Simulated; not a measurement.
# Single-point calculation, with input and output: CaZn$_{2}$P$_{2}$

The run: single-point calculation of CaZn$_{2}$P$_{2}$ (P-3m1, 5 atoms in the cell). Method and program: DFT PBE, scalar-relativistic, plane waves, PAW, no spin polarisation.

The structure derives from an entry of the Crystallography Open Database. Figures and captions count atoms from 1; the log counts them from 0 in places.

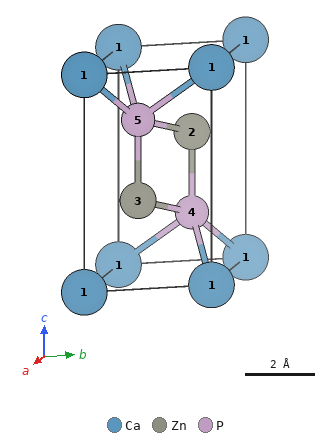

**Figure 1.** The structure (ball-and-stick view of the cell of the calculation, seen slightly off an axis; atoms are numbered from 1 in the order of the input). An atom can appear more than once, as a periodic image. Near neighbours in the periodic cell (some may lie outside the picture): Ca has 6 P at 2.78 Å; Zn has 4 P at 2.32 to 2.40 Å; P has 3 Ca at 2.78 Å and 4 Zn at 2.32 to 2.40 Å.

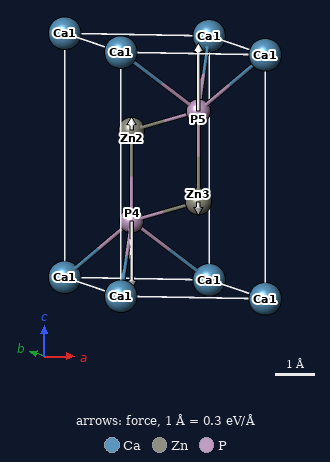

**Figure 2.** Forces on the atoms as white arrows (ball-and-stick view of the cell of the calculation, seen slightly off an axis; atoms are numbered from 1 in the order of the input). The largest act on P4, P5 (0.55 eV/Å). The geometry is not a stationary point of this energy.

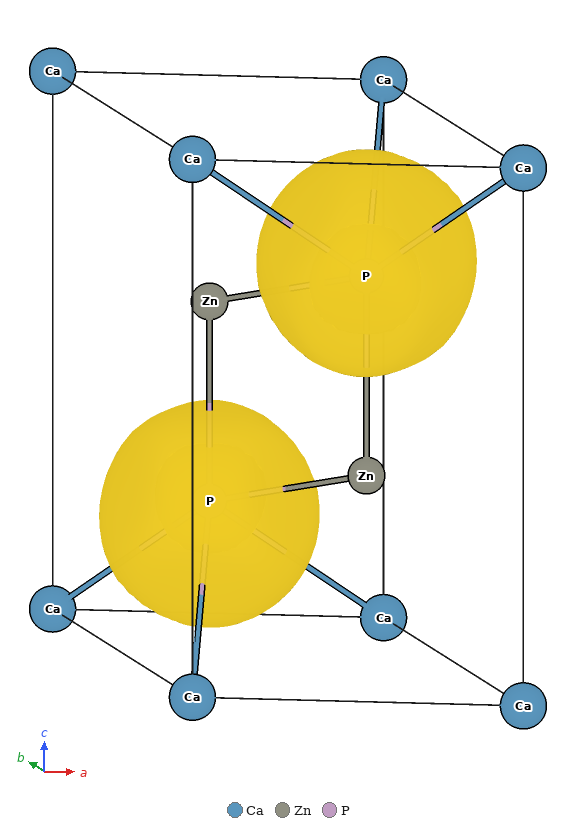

**Figure 3.** Isosurface of the electron localisation function at 0.65 (yellow), seen at an oblique angle. Only the valence region is drawn (cores and ρ < 0.01 e/Å³ removed). Sticks mark near contacts. The outline is the cell set on symmetry axes. Along the contacts the grid gives the following. Zn–P (2.32 Å): the ELF is about 0.60 at the midpoint. Ca–P (2.78 Å): the ELF is about 0.30 at the midpoint (a largely ionic contact). In a PAW calculation such maps are meaningful between the atoms, not at the nuclei.

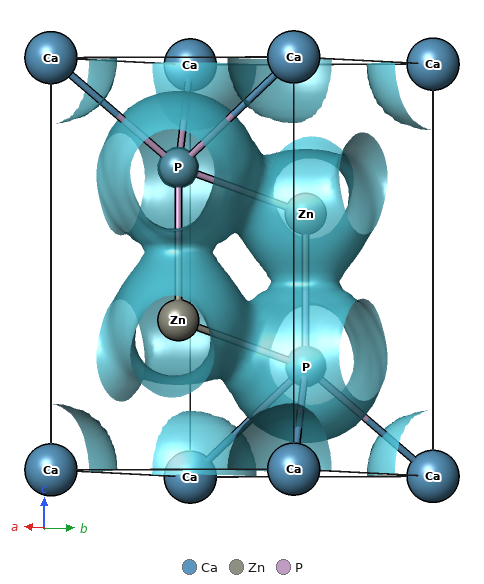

**Figure 4.** Isosurface of the valence pseudo-density at 0.3 e/Å³ (cyan), seen at an oblique angle. Sticks mark near contacts. The outline is the cell set on symmetry axes. At this value the density is joined into sheets; it holds about 85 % of the electrons treated as valence (semicore included). It is pinched off along the Ca–P (2.78 Å) contacts. On the grid the lowest density along these lines, outside the cores, is 0.51 e/Å³ (Zn–P, 2.32 Å), 0.2 e/Å³ (Ca–P, 2.78 Å) and 0.43 e/Å³ (Zn–P, 2.40 Å).

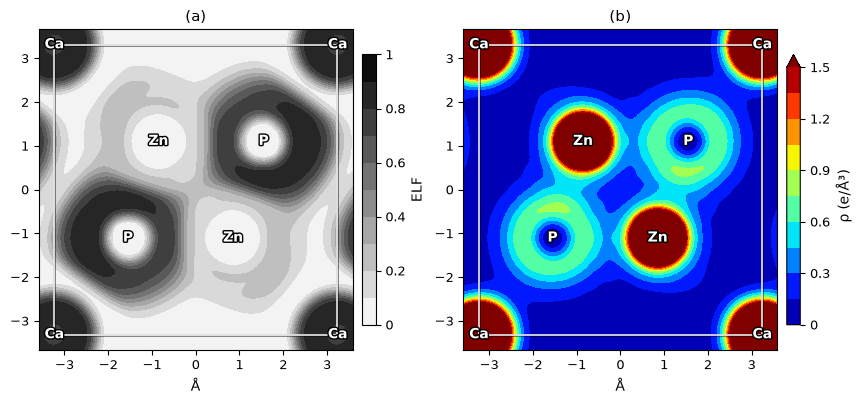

**Figure 5.** (a) electron localisation function; (b) valence pseudo-density on the (110) plane of the conventional cell. Atoms in the plane: Ca, Zn and P. Zn–P (2.32 Å): ρ is about 0.52 e/Å³ halfway; the ELF is about 0.60 at the midpoint. Ca–P (2.78 Å): the density is about 0.22 e/Å³ at the midpoint; the ELF is about 0.30 at the midpoint, which marks ionic bonding with no shared pair. Zn–P (2.40 Å): ρ is about 0.43 e/Å³ halfway; the ELF is about 0.50 at the midpoint. Away from the nuclei the density in this plane falls to 0.02 e/Å³ at its lowest. The strong features right at Ca lie inside the PAW spheres (semicore, d or f shells) and say nothing about bonding.

These pictures come from the run below.

## The input
```yaml
crystal:
  lattice:
    - [3.8250691418, 0.0, 0.0]
    - [-1.9125345709, 3.312607048, 0.0]
    - [0.0, 0.0, 6.4755256694]
  atoms:
    - { symbol: Ca, position: [0.0, 0.0, 0.0] }
    - { symbol: Zn, position: [0.3333333333, 0.6666666667, 0.6318] }
    - { symbol: Zn, position: [0.6666666667, 0.3333333333, 0.3682] }
    - { symbol: P, position: [0.3333333333, 0.6666666667, 0.2606] }
    - { symbol: P, position: [0.6666666667, 0.3333333333, 0.7394] }
basis:
  ecutwfc: 420
  fft_grid_basis: typed
kpoints:
  mp_grid: { grid: [9, 9, 6] }
hamiltonian:
  xc: pbe
  pseudopotentials: { kind: paw }
scf:
  occupations: { method: gaussian, width: 0.05 }
output:
  forces: true
  stress: true
  eigenvalues: true
  bader: true
  write_density: true
  volumetric_format: npy
  elf: true
```

Launched with:
```bash
dft run input.yaml --threads 2 --pin off --max-ram 4096MiB --backend cpu --events-out ev --progress --plain --runs-dir out
```

## Log
```
Engine: dft, aarch64-unknown-linux-gnu
Pseudopotentials: kind: paw
Pseudopotential: Ca, paw, valence charge 10, recommended cutoff 420 eV (normal), Ca.paw
Pseudopotential: Zn, paw, valence charge 12, recommended cutoff 420 eV (normal), Zn.paw
Pseudopotential: P, paw, valence charge 5, recommended cutoff 420 eV (normal), P.paw
Functional definition: PBE
  parameter kappa = 0.804
  parameter beta = 0.06672455060314922
  exchange = pbe_x(kappa = kappa, mu = beta*pi^2/3)
  correlation = pbe_c(beta = beta)
Crystal: 5 atoms, lattice volume = 82.051 Å³
Basis set: ecut = 420 eV, 1629 PW (Γ), exchange–correlation on 54×54×90 points (8 copies of the dense FFT grid, shifted against one another)
Bands: 27, of which v1, the nominal top of the filled ones, is band 22 counted from 1 (21 counted from 0)
Symmetry: 12 space group operations
Space group: P-3m1 (ITA 164), of the structure as read, at distance tolerance 4.3e-5 Å
k-points: 62 of 486
Non-local potential: Ca, projectors of the file, l = 0: 3, l = 1: 2, l = 2: 2
Non-local potential: Zn, projectors of the file, l = 0: 2, l = 1: 2, l = 2: 3, l = 3: 1
Non-local potential: P, projectors of the file, l = 0: 2, l = 1: 2, l = 2: 2
PAW form: soft (Blöchl's): semilocal exchange-correlation on the pseudo side does not see the compensation charge
PAW one-centre angular grid: Ca, 110 points (default); XC on 64 Gauss nodes
PAW one-centre angular grid: Zn, 590 points (default); XC on 64 Gauss nodes
PAW one-centre angular grid: P, 110 points (default); XC on 64 Gauss nodes
Initial density: superposition of atomic densities (neutral atoms: chi_scale 0, normalization atom), corrected by the library's trained network
Initial wavefunctions: pseudopotential atomic-orbital guess
Functional: x = pbe(κ = 0.804, μ = 0.2195149727645171), c = pbe(β = 0.06672455060314922)
SCF iter   1: F=—  HF=-9969.225884 eV  |F-HF|=—  |Δ(HF+E_count)|=         —  Δρ=9.73e-4  dr2=5.80e-4  ethr=1.77e-3  ⟨swp⟩=8.6  Hψ=9643  notcnv=0
preconditioner: auto → Resta (q_TF=auto, 2.459 Å⁻¹)  ε∞=6.0  [insulator: Δε(μ)=0.655 eV  Ē_g=11.891 eV  σ=0.050 eV  W_gap=1.00  n_scr=22 (ndim 8)  ℏωp=26.6 eV  f_vac=0.003  D(μ)=0.00/eV (n_scr^D=0)  ε∞_Penn≈6.0]
SCF iter   2: F=—  HF=-9969.226566 eV  |F-HF|=—  |Δ(HF+E_count)|=   6.82e-4  Δρ=7.18e-4  dr2=4.76e-4  ethr=1.32e-6  ⟨swp⟩=2.8  Hψ=3828  notcnv=0  defer=17
SCF iter   3: F=—  HF=-9969.226537 eV  |F-HF|=—  |Δ(HF+E_count)|=   2.89e-5  Δρ=2.27e-4  dr2=5.38e-5  ethr=1.08e-6  ⟨swp⟩=2.5  Hψ=2654  notcnv=0  defer=19
SCF iter   4: F=—  HF=-9969.226547 eV  |F-HF|=—  |Δ(HF+E_count)|=   1.01e-5  Δρ=2.54e-4  dr2=3.64e-5  ethr=1.22e-7  ⟨swp⟩=2.0  Hψ=2728  notcnv=0  defer=18
SCF iter   5: F=—  HF=-9969.226531 eV  |F-HF|=—  |Δ(HF+E_count)|=   1.60e-5  Δρ=7.00e-5  dr2=9.76e-6  ethr=8.28e-8  ⟨swp⟩=2.0  Hψ=2603  notcnv=0  defer=19
SCF iter   6: F=—  HF=-9969.226531 eV  |F-HF|=—  |Δ(HF+E_count)|=   5.05e-8  Δρ=4.81e-5  dr2=4.42e-6  ethr=2.22e-8  ⟨swp⟩=1.2  Hψ=1626  notcnv=0  defer=19
SCF iter   7: F=—  HF=-9969.226530 eV  |F-HF|=—  |Δ(HF+E_count)|=   7.63e-7  Δρ=2.14e-5  dr2=9.54e-7  ethr=1.00e-8  ⟨swp⟩=2.0  Hψ=1842  notcnv=0  defer=19
SCF iter   8: F=—  HF=-9969.226530 eV  |F-HF|=—  |Δ(HF+E_count)|=   2.04e-7  Δρ=8.39e-6  dr2=1.18e-7  ethr=2.17e-9  ⟨swp⟩=2.0  Hψ=1939  notcnv=0  defer=19
SCF iter   9: F=-9969.226530 eV  HF=-9969.226530 eV  |F-HF|=9.65e-9  |Δ(HF+E_count)|=   2.25e-8  Δρ=2.86e-6  dr2=1.20e-8  ethr=2.27e-10  ⟨swp⟩=8.6  Hψ=7521  notcnv=0
SCF 1 converged in 9 iterations: F = -9969.226530 eV  dr2 = 1.20e-8
  greatest PAW one-centre occupation: 0.995 electrons in one spin orbital (limit 2), on the Ca atom at site 0 (counted from 0), in its partial waves of l = 0
SCF converged after 9 iterations
Free energy (F): -9969.226530 eV
Harris-Foulkes:  -9969.226530 eV  (|F-HF|=9.65e-9)
Internal energy: -9969.226530 eV  (E = F + TS)
E sigma→0 (E₀):  -9969.226530 eV
Fermi energy:    10.971876 eV
--- Per-component energies (eV) ---
  E_band       = 15.583708
  E_kinetic    = 694.510880
  E_local      = -4371.836325  (includes V_loc(G=0)·N_el)
  E_nonlocal   = 1354.428263
  E_hartree    = 1803.808719
  E_xc         = -543.036417
  E_vxc        = -407.864653  (∫ρ·V_xc dr)
  E_paw        = -5646.139625  (= ΣΔE_a)
  E_vpaw       = -861.267184  (= ΣTr[D̂ρ^β])
  E_aug_tail   = -0.000714  (compensation charges beyond the density's cutoff)
  E_ewald      = -3260.961311
  E_smearing   = -0.000000  (= −TS)
  E_closure    = -0.000000  (closes the sum)
  Σ components = -9969.226530   (vs F -9969.226530, Δ=0.00e0)
--- Forces (eV/Å), atoms counted from 1 ---
  atom   1  Ca     0.00000000     0.00000000     0.00000000
  atom   2  Zn    -0.00000000     0.00000000     0.11260430
  atom   3  Zn     0.00000000    -0.00000000    -0.11260430
  atom   4  P     -0.00000000     0.00000000    -0.55041645
  atom   5  P     -0.00000000    -0.00000000     0.55041645
  max |Σ_I F_I| component: 3.70e-17 eV/Å
--- Stress (GPa, compression-positive) ---
       16.946570      -0.000000       0.000000
       -0.000000      16.946570       0.000000
        0.000000       0.000000      15.626247
  P = ⅓ Tr σ = 16.5065 GPa (165.065 kbar)
--- Band table (eV; the first three rows and the last of 62) ---
  k-point 0: bands = ["-29.7993", "-11.0044", "-10.8181", "-10.8181", "-2.4071", "-0.7197", "2.4265", "2.4265", "2.5158", "2.5158", "2.8803", "2.8803", "2.9431", "3.0255", "3.2190", "3.2190", "4.3782", "8.9779", "8.9779", "10.5146", "10.6426", "10.6426", "12.0487", "12.3460", "13.1050", "13.1050", "13.4570"]
  k-point 1: bands = ["-29.7993", "-11.0050", "-10.8181", "-10.8181", "-2.3395", "-0.8313", "2.4230", "2.4230", "2.5182", "2.5182", "2.7750", "2.8834", "2.8834", "3.0608", "3.2166", "3.2166", "4.7445", "9.0536", "9.0536", "9.8344", "10.4531", "10.4531", "12.0053", "12.8241", "13.2075", "13.2075", "13.7492"]
  k-point 2: bands = ["-29.7993", "-11.0063", "-10.8181", "-10.8181", "-2.1684", "-1.0880", "2.4163", "2.4163", "2.5228", "2.5228", "2.5935", "2.8895", "2.8895", "3.0706", "3.2117", "3.2117", "5.5038", "8.7526", "9.2743", "9.2743", "10.0451", "10.0451", "11.9930", "13.1020", "13.2169", "13.2169", "14.5777"]
  k-point 61: bands = ["-29.7812", "-10.9605", "-10.9605", "-10.9384", "-0.4517", "-0.4517", "2.6106", "2.6106", "2.6592", "2.7328", "2.7550", "2.9022", "2.9022", "3.0646", "3.4349", "3.4349", "4.8198", "4.8198", "5.6836", "7.1792", "8.2723", "8.2723", "12.6899", "12.6899", "14.7070", "15.1952", "15.5745"]
--- Bader charges: 5 sites ---
  site symbol  charge [e]  shift [e]
     0     Ca      1.3269     0.0004
     1     Zn      0.5397     0.0003
     2     Zn      0.5397     0.0003
     3      P     -1.2032     0.0000
     4      P     -1.2032     0.0000
  estimated error of the sums over rays = 5.8e-4 e
```

## Summary

```tsv
quantity	value
outcome	converged
space group (tolerance 0.01 Å)	P-3m1 (164)
electrons treated	44
free energy	−9969.2265 eV
Fermi energy	10.972 eV
gap on the k-point mesh	0.66 eV
pressure	16.51 GPa
largest force (length of the vector)	0.550 eV/Å
hardware	2 threads of Arm Neoverse N1, 98 GiB of memory available, shared host
wall time	45 s (CPU time 88 s)
peak memory	0.42 GiB
```

The cell is under a pressure of 16.5 GPa at this level, so it is not at its equilibrium volume.
